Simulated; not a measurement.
**Geometry relaxation, with input and output: N (part 1 of 2)**

N (defect cell, 31 atoms in the cell), computed with DFT PBE+D3(BJ), scalar-relativistic, plane waves, PAW, spin-polarised.

The structure derives from a Materials Project entry. It belongs to a series of runs on one base structure; here: N vacancy (site f), charge +0, atoms relaxed at the host's cell, started again with a moment of 1 μB. Figures and captions count atoms from 1; the log counts them from 0 in places.

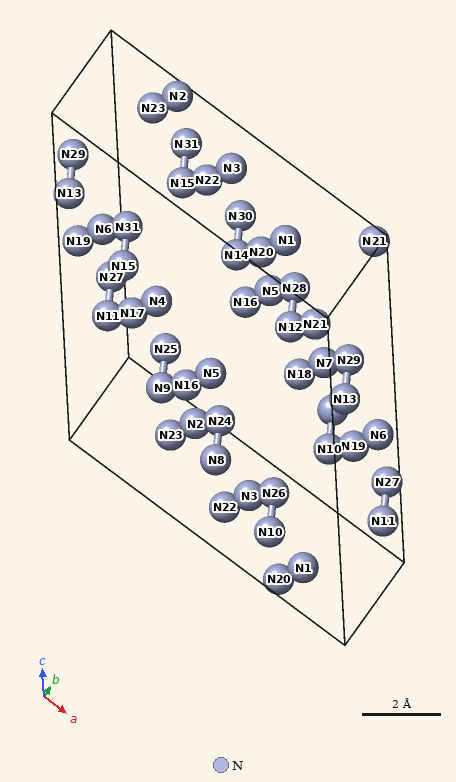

Fig. 1: The structure as given in the input (ball-and-stick view of the cell of the calculation, seen at an oblique angle; atoms are numbered from 1 in the order of the input).

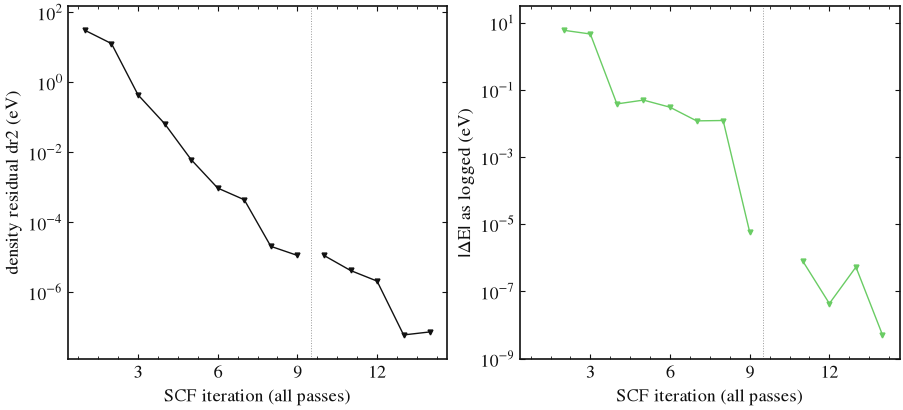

Fig. 2: Convergence of the self-consistent field: density residual dr2 and size of the energy change against the SCF iteration. The dotted lines part the SCF passes of the relaxation: geometry steps, rejected trials and re-solves on a re-selected basis. The passes take 9 and 5 iterations.

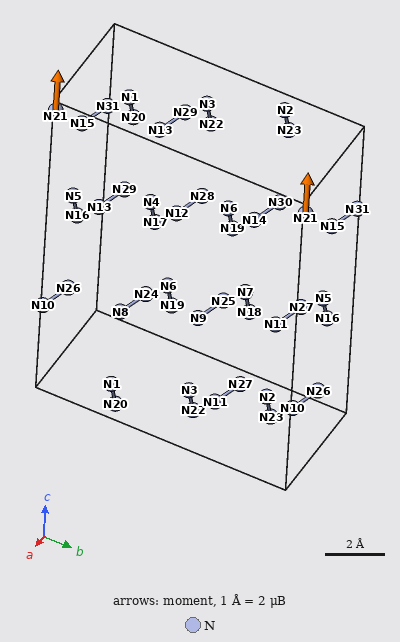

Fig. 3: Magnetic moments of the sites as orange arrows (ball-and-stick view of the cell of the calculation, seen slightly off an axis; atoms are numbered from 1 in the order of the input); small moments hardly show. The run is collinear, so the axis drawn is arbitrary. Site moments: N21 (2.84 μB). They are counted near the atoms and needn't add up to the moment of the cell.

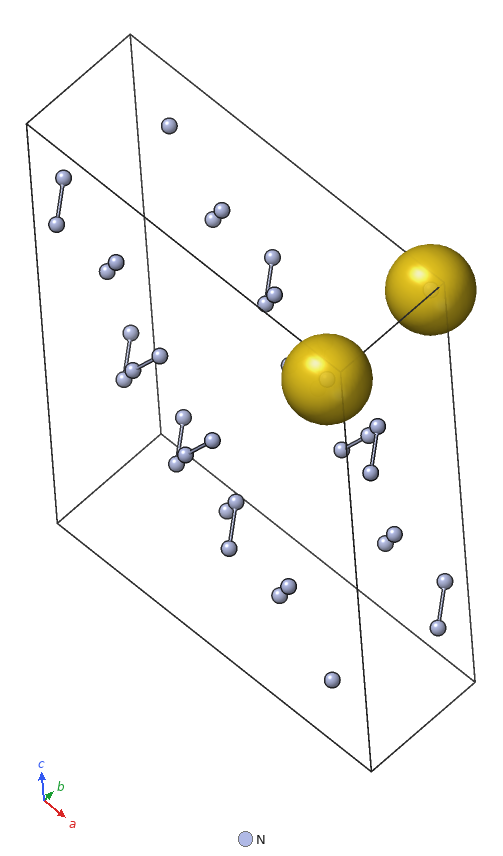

Fig. 4: Isosurfaces of the spin density (up minus down) at +0.15 (yellow) and −0.15 e/Å³ (cyan), seen slightly off an axis. Sticks mark near contacts. The outline is the calculation cell. The spin density sits on N: +2.8 μB in one cell of 31 atoms: a single local moment. The cell of the calculation (31 atoms) carries 3.0 μB net. Only one sign reaches the isovalue. The fields are those of the smooth PAW valence density.

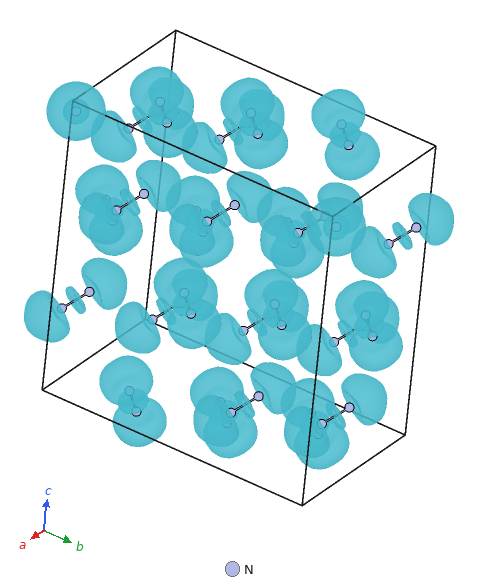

Fig. 5: Isosurface of the electron localisation function at 0.8 (cyan), seen slightly off an axis. Core shells and regions of very low density are left out. Sticks mark near contacts. The outline is the calculation cell. Values along the shortest contacts: N–N (1.10 Å): the ELF peaks at about 0.85 between the atoms (inside overlapping PAW spheres, so only a guide); a multiple bond by its length, whose ELF region spreads away from the axis.

The input that produced these results follows, with the program's output.

**Input**
```yaml
crystal:
  lattice:
    - [0.0, -8.1886406043, 5.3249595272]
    - [0.0, 8.1886406043, 5.3249595272]
    - [-8.1886406043, 0.0, -5.3249595272]
  atoms:
    - { symbol: "N", position: [0.7975642504, 0.25, 0.0475642504] }
    - { symbol: "N", position: [0.2975642504, 0.75, 0.0475642504] }
    - { symbol: "N", position: [0.5475642504, 0.5, 0.0475642504] }
    - { symbol: "N", position: [0.2975642504, 0.25, 0.5475642504] }
    - { symbol: "N", position: [0.5475642504, 0.0, 0.5475642504] }
    - { symbol: "N", position: [0.0475642504, 0.5, 0.5475642504] }
    - { symbol: "N", position: [0.7975642504, 0.75, 0.5475642504] }
    - { symbol: "N", position: [0.5, 0.2024357496, 0.2024357496] }
    - { symbol: "N", position: [0.25, 0.4524357496, 0.2024357496] }
    - { symbol: "N", position: [0.75, 0.9524357496, 0.2024357496] }
    - { symbol: "N", position: [0.0, 0.7024357496, 0.2024357496] }
    - { symbol: "N", position: [0.75, 0.4524357496, 0.7024357496] }
    - { symbol: "N", position: [0.0, 0.2024357496, 0.7024357496] }
    - { symbol: "N", position: [0.5, 0.7024357496, 0.7024357496] }
    - { symbol: "N", position: [0.25, 0.9524357496, 0.7024357496] }
    - { symbol: "N", position: [0.4524357496, 0.0, 0.4524357496] }
    - { symbol: "N", position: [0.2024357496, 0.25, 0.4524357496] }
    - { symbol: "N", position: [0.7024357496, 0.75, 0.4524357496] }
    - { symbol: "N", position: [0.9524357496, 0.5, 0.4524357496] }
    - { symbol: "N", position: [0.7024357496, 0.25, 0.9524357496] }
    - { symbol: "N", position: [0.9524357496, 0.0, 0.9524357496], spin: 1.0 }
    - { symbol: "N", position: [0.4524357496, 0.5, 0.9524357496] }
    - { symbol: "N", position: [0.2024357496, 0.75, 0.9524357496] }
    - { symbol: "N", position: [0.5, 0.2975642504, 0.2975642504] }
    - { symbol: "N", position: [0.25, 0.5475642504, 0.2975642504] }
    - { symbol: "N", position: [0.75, 0.0475642504, 0.2975642504] }
    - { symbol: "N", position: [0.0, 0.7975642504, 0.2975642504] }
    - { symbol: "N", position: [0.75, 0.5475642504, 0.7975642504] }
    - { symbol: "N", position: [0.0, 0.2975642504, 0.7975642504] }
    - { symbol: "N", position: [0.5, 0.7975642504, 0.7975642504] }
    - { symbol: "N", position: [0.25, 0.0475642504, 0.7975642504] }
  host:
    lattice:
      - [4.0943203022, 0.0, 0.0]
      - [0.0, 4.0943203022, 0.0]
      - [0.0, 0.0, 5.3249595272]
    atoms:
      - { symbol: "N", position: [0.9048714992, 0.9048714992, 0.0] }
      - { symbol: "N", position: [0.5951285008, 0.4048714992, 0.5] }
      - { symbol: "N", position: [0.0951285008, 0.0951285008, 0.0] }
      - { symbol: "N", position: [0.4048714992, 0.5951285008, 0.5] }
basis:
  ecutwfc: 420
  xc_grid: 2
kpoints:
  mp_grid: { grid: [2, 2, 2], shift: [0.5, 0.5, 0.5] }
hamiltonian:
  xc: pbe
  dispersion: d3bj
scf:
  occupations: { method: gaussian, width: 0.01 }
output:
  forces: true
  stress: false
  eigenvalues: true
  populations: true
  charged_corrections:
    defect_position: [0.04756425, 0.0, 0.04756425]
    epsilon: [[1.6577, 0.0, 0.0], [0.0, 1.6577, 0.0], [0.0, 0.0, 1.5184]]
  write_density: true
  write_potential: true
  elf: true
  volumetric_format: npy
magnetization:
  spin_polarized: true
relax:
  adjacent_minimum: "off"
  f_tol: 0.025
  max_steps: 45
```

Command:
```bash
dft run input.yaml --threads 4 --pin off --max-ram 6144MiB --backend cpu --events-out ev --progress --plain --runs-dir out
```

**Output**
```
Engine: dft, aarch64-unknown-linux-gnu
Pseudopotentials: kind: paw
Pseudopotential: N, paw, valence charge 5, recommended cutoff 420 eV (normal), N.paw
Functional definition: PBE
  parameter kappa = 0.804
  parameter beta = 0.06672455060314922
  exchange = pbe_x(kappa = kappa, mu = beta*pi^2/3)
  correlation = pbe_c(beta = beta)
Crystal: 31 atoms, lattice volume = 714.118 Å³
Basis set: ecut = 420 eV, 13937 PW (Γ), exchange–correlation on 144×144×144 points (8 copies of the dense FFT grid, shifted against one another)
Bands: 109, of which v1, the nominal top of the filled ones, is band 78 counted from 1 (77 counted from 0)
Symmetry: 4 space group operations
Space group: Imm2 (ITA 44), of the structure as read, at distance tolerance 8.9e-5 Å
Magnetic group: BNS 44.229 (UNI 327), of the structure as read, at distance tolerance 8.9e-5 Å
k-points: 4 of 8 (time reversal used)
Non-local potential: N, projectors of the file, l = 0: 2, l = 1: 2, l = 2: 1
PAW form: soft (Blöchl's): semilocal exchange-correlation on the pseudo side does not see the compensation charge
PAW one-centre angular grid: N, 110 points (default); XC on 64 Gauss nodes
Initial density: superposition of atomic densities (chi_scale 0.1, normalization cell)
Starting moments: Σ|m| = 1 μB on 1 of 31 sites
Initial wavefunctions: pseudopotential atomic-orbital guess
Functional: x = pbe(κ = 0.804, μ = 0.2195149727645171), c = pbe(β = 0.06672455060314922)
SCF iter   1: F=—  HF=-11911.257418 eV  |F-HF|=—  |Δ(HF+E_count)|=         —  Δρ=4.87e-2 (↑4.87e-2 ↓4.84e-2)  dr2=3.04e1  dr2_m=2.24e0  M=3.000 μB ∫|m|=3.000 μB  β_m=1.00  ethr=3.10e-3  ⟨swp⟩=5.1  Hψ=3245  notcnv=0  defer=4
preconditioner: auto → Resta (q_TF=auto, 2.115 Å⁻¹)  ε∞=3.5  [insulator: Δε(μ)=1.337 eV  Ē_g=9.841 eV  σ=0.010 eV  W_gap=1.00  n_scr=118 (ndim 8)  ℏωp=15.5 eV  f_vac=0.141  D(μ)=0.00/eV (n_scr^D=0)  ε∞_Penn≈3.5]
spin=Collinear: Resta preconditioning applied to the charge; magnetization (m = ρ↑ − ρ↓) channel mixes plain (no charge-response kernel on spin).
SCF iter   2: F=—  HF=-11905.367736 eV  |F-HF|=—  |Δ(HF+E_count)|=    5.89e0  Δρ=2.99e-2 (↑2.99e-2 ↓2.98e-2)  dr2=1.27e1  dr2_m=1.52e-2  M=3.000 μB ∫|m|=3.011 μB  β_m=1.00  ethr=3.10e-3  ⟨swp⟩=3.0  Hψ=1743  notcnv=0  defer=206
SCF iter   3: F=—  HF=-11900.801535 eV  |F-HF|=—  |Δ(HF+E_count)|=    4.57e0  Δρ=6.36e-3 (↑6.36e-3 ↓6.36e-3)  dr2=4.37e-1  dr2_m=4.68e-5  M=3.000 μB ∫|m|=3.006 μB  β_m=1.00  ethr=3.10e-3  ⟨swp⟩=3.0  Hψ=1708  notcnv=0  defer=206
SCF iter   4: F=—  HF=-11900.839515 eV  |F-HF|=—  |Δ(HF+E_count)|=   3.80e-2  Δρ=2.17e-3 (↑2.17e-3 ↓2.16e-3)  dr2=6.59e-2  dr2_m=2.17e-5  M=3.000 μB ∫|m|=3.004 μB  β_m=1.00  ethr=2.82e-4  ⟨swp⟩=2.0  Hψ=1550  notcnv=0  defer=206
SCF iter   5: F=—  HF=-11900.888885 eV  |F-HF|=—  |Δ(HF+E_count)|=   4.94e-2  Δρ=5.78e-4 (↑5.75e-4 ↓5.78e-4)  dr2=6.19e-3  dr2_m=6.14e-6  M=3.000 μB ∫|m|=3.004 μB  β_m=1.00  ethr=4.25e-5  ⟨swp⟩=2.1  Hψ=1213  notcnv=0  defer=206
SCF iter   6: F=—  HF=-11900.919190 eV  |F-HF|=—  |Δ(HF+E_count)|=   3.03e-2  Δρ=2.40e-4 (↑2.38e-4 ↓2.40e-4)  dr2=9.54e-4  dr2_m=9.50e-6  M=3.000 μB ∫|m|=3.004 μB  β_m=0.30  ethr=3.99e-6  ⟨swp⟩=2.2  Hψ=1236  notcnv=0  defer=206
Mixer restart at iter 6: flushing history
spin-set hold released at iteration 6 (site moments contracting): the magnetisation degrees of freedom join the quasi-Newton model from the next iteration; the mixer history was flushed
SCF iter   7: F=—  HF=-11900.931102 eV  |F-HF|=—  |Δ(HF+E_count)|=   1.19e-2  Δρ=1.66e-4 (↑1.54e-4 ↓1.66e-4)  dr2=4.43e-4  dr2_m=7.81e-6  M=3.000 μB ∫|m|=3.004 μB  β_m=0.65  ethr=6.16e-7  ⟨swp⟩=2.0  Hψ=1201  notcnv=0  defer=206
SCF iter   8: F=—  HF=-11900.943311 eV  |F-HF|=—  |Δ(HF+E_count)|=   1.22e-2  Δρ=4.86e-5 (↑4.86e-5 ↓4.06e-5)  dr2=2.07e-5  dr2_m=1.04e-5  M=3.000 μB ∫|m|=3.004 μB  β_m=0.68  ethr=2.86e-7  ⟨swp⟩=3.0  Hψ=1365  notcnv=0  defer=206
SCF iter   9: F=-11900.943310 eV  HF=-11900.943316 eV  |F-HF|=6.27e-6  |Δ(HF+E_count)|=   5.86e-6  Δρ=2.38e-5 (↑2.38e-5 ↓2.04e-5)  dr2=1.14e-5  dr2_m=1.59e-6  M=3.000 μB ∫|m|=3.004 μB  ethr=1.01e-8  ⟨swp⟩=15.1  Hψ=7389  notcnv=0
SCF 1 converged in 9 iterations: F = -11900.943310 eV  dr2 = 1.14e-5
  greatest PAW one-centre occupation: 0.866 electrons in one spin orbital (limit 2), on the N atom at site 20 (counted from 0), in its partial waves of l = 0
relax step   1: F+E_penalty+E_count = -11900.94331021 eV  Δ(F+E_penalty+E_count) = +0.000e0 eV  max|allowed force component| = 1.704e-2 eV/Å  Δτ_max = 0.0000 Å  (9 SCF iters, dr2 threshold 1.56e-5 eV, accepted)
Initial density: handed on by an earlier stage of this run
Starting moments: Σ|m| = 1 μB on 1 of 31 sites; this step starts from the density that it was given
Initial wavefunctions: those handed on with the density
iter 1 solved again at ethr=7.33e-9 eV; its pass at ethr=3.10e-3 eV (dr2=1.14e-5 eV) is discarded
SCF iter   1: F=—  HF=-11900.943316 eV  |F-HF|=—  |Δ(HF+E_count)|=         —  Δρ=2.38e-5 (↑2.38e-5 ↓2.04e-5)  dr2=1.14e-5  dr2_m=1.59e-6  M=3.000 μB ∫|m|=3.004 μB  β_m=0.30  ethr=7.33e-9  ⟨swp⟩=1.0  Hψ=2080  notcnv=0
preconditioner: auto → Resta (q_TF=auto, 2.115 Å⁻¹)  ε∞=2.8  [insulator: Δε(μ)=4.061 eV  Ē_g=12.856 eV  σ=0.010 eV  W_gap=1.00  n_scr=118 (ndim 8)  ℏωp=17.3 eV  f_vac=0.255  D(μ)=0.00/eV (n_scr^D=0)  ε∞_Penn≈2.8]
spin=Collinear: Resta preconditioning applied to the charge; magnetization (m = ρ↑ − ρ↓) channel mixes plain (no charge-response kernel on spin).
SCF iter   2: F=—  HF=-11900.943316 eV  |F-HF|=—  |Δ(HF+E_count)|=   7.98e-7  Δρ=1.45e-5 (↑1.45e-5 ↓1.16e-5)  dr2=4.24e-6  dr2_m=8.40e-7  M=3.000 μB ∫|m|=3.004 μB  β_m=0.43  ethr=7.33e-9  ⟨swp⟩=2.0  Hψ=1027  notcnv=0
SCF iter   3: F=—  HF=-11900.943316 eV  |F-HF|=—  |Δ(HF+E_count)|=   4.38e-8  Δρ=8.19e-6 (↑8.19e-6 ↓6.94e-6)  dr2=2.11e-6  dr2_m=2.14e-7  M=3.000 μB ∫|m|=3.004 μB  β_m=0.61  ethr=2.74e-9  ⟨swp⟩=2.0  Hψ=990  notcnv=0
iter 4 did not close the SCF: its close was put off for a magnetic moment that had not settled (scf_convergence_deferred on its scf_iter line)
SCF iter   4: F=-11900.943315 eV  HF=-11900.943315 eV  |F-HF|=2.41e-8  |Δ(HF+E_count)|=   5.34e-7  Δρ=2.05e-6 (↑2.05e-6 ↓1.54e-6)  dr2=6.13e-8  dr2_m=1.63e-8  M=3.000 μB ∫|m|=3.004 μB  β_m=0.80  ethr=6.45e-11  ⟨swp⟩=7.0  Hψ=5584  notcnv=0
SCF iter   5: F=-11900.943315 eV  HF=-11900.943315 eV  |F-HF|=6.60e-8  |Δ(HF+E_count)|=   5.10e-9  Δρ=1.60e-6 (↑1.60e-6 ↓1.60e-6)  dr2=7.49e-8  dr2_m=1.88e-10  M=3.000 μB ∫|m|=3.004 μB  ethr=3.96e-11  ⟨swp⟩=5.4  Hψ=4720  notcnv=0
SCF 2 converged in 5 iterations: F = -11900.943315 eV  dr2 = 7.49e-8
relax step   2: F+E_penalty+E_count = -11900.94331505 eV  Δ(F+E_penalty+E_count) = -4.833e-6 eV  max|allowed force component| = 1.718e-2 eV/Å  Δτ_max = 0.0000 Å  (5 SCF iters, accepted)
SCF converged after 5 iterations
Magnetization: 3.0000 μB (79.0000 up, 76.0000 down)
Absolute magnetization: 3.0038 μB (∫|ρ↑−ρ↓|, with the PAW one-centre terms)
Spin contamination: 0.0027 ħ² per cell (⟨S²⟩ above its minimum at these occupations)
Per-site moments (μB) at R_I (Å): [(0.0007026410015412814, 0.45442416062690505), (6.111899024170436e-5, 0.45442416062690505), (4.362782080757552e-6, 0.4544241606269053), (6.111899024171804e-5, 0.45442416062690505), (3.863586850461261e-5, 0.45442416062690505), (5.409111896393372e-6, 0.45442416062690516), (0.0007026410015412765, 0.45442416062690416), (6.396368199223285e-5, 0.45442416062690477), (0.0005092928333237176, 0.45442416062690516), (0.000509292833323716, 0.45442416062690477), (6.396368199222299e-5, 0.4544241606269042), (0.00028877515262923094, 0.4544241606269047), (0.000540278974616352, 0.4544241606269043), (0.0005402789746163669, 0.4544241606269042), (0.00028877515262925435, 0.45442416062690477), (7.436522144012514e-6, 0.45442416062690505), (0.00014583188869682953, 0.45442416062690505), (0.0006295049070149366, 0.45442416062690416), (4.476802489595561e-6, 0.45442416062690516), (0.0006295049070149584, 0.45442416062690505), (2.840738670786996, 1.4048230074271206), (3.903869184005839e-6, 0.4544241606269053), (0.0001458318886968001, 0.45442416062690505), (6.39636819921984e-5, 0.45442416062690477), (0.00028877515262923327, 0.45442416062690516), (0.0002887751526292242, 0.45442416062690477), (6.396368199220088e-5, 0.4544241606269042), (0.0005092928333237061, 0.4544241606269047), (0.0005402789746163242, 0.4544241606269043), (0.0005402789746163392, 0.4544241606269042), (0.0005092928333236961, 0.45442416062690477)]
Free energy (F): -11900.943315 eV
Harris-Foulkes:  -11900.943315 eV  (|F-HF|=6.60e-8)
Internal energy: -11900.943315 eV  (E = F + TS)
E sigma→0 (E₀):  -11900.943315 eV
Fermi energy:    -1.853225 eV
--- Per-component energies (eV) ---
  E_band       = -1640.208312
  E_kinetic    = 3880.373984
  E_local      = -11597.216462  (includes V_loc(G=0)·N_el)
  E_nonlocal   = 1489.116454
  E_hartree    = 3720.536531
  E_xc         = -1784.063249
  E_vxc        = -2256.300868  (∫ρ·V_xc dr)
  E_paw        = -3946.934674  (= ΣΔE_a)
  E_vpaw       = -597.256852  (= ΣTr[D̂ρ^β])
  E_aug_tail   = 0.002662  (compensation charges beyond the density's cutoff)
  E_ewald      = -3661.094806
  E_disp       = -1.663756  (pairwise vdW)
  E_smearing   = -0.000000  (= −TS)
  E_closure    = 0.000000  (closes the sum)
  Σ components = -11900.943315   (vs F -11900.943315, Δ=0.00e0)
```

Run time: the PBE+D3(BJ) relaxation behind this (31 atoms in its input) took 42 s of wall time on 4 threads of Arm Neoverse V2, with a peak memory of 1.9 GiB. The machine was shared with other jobs. The program was a development build.
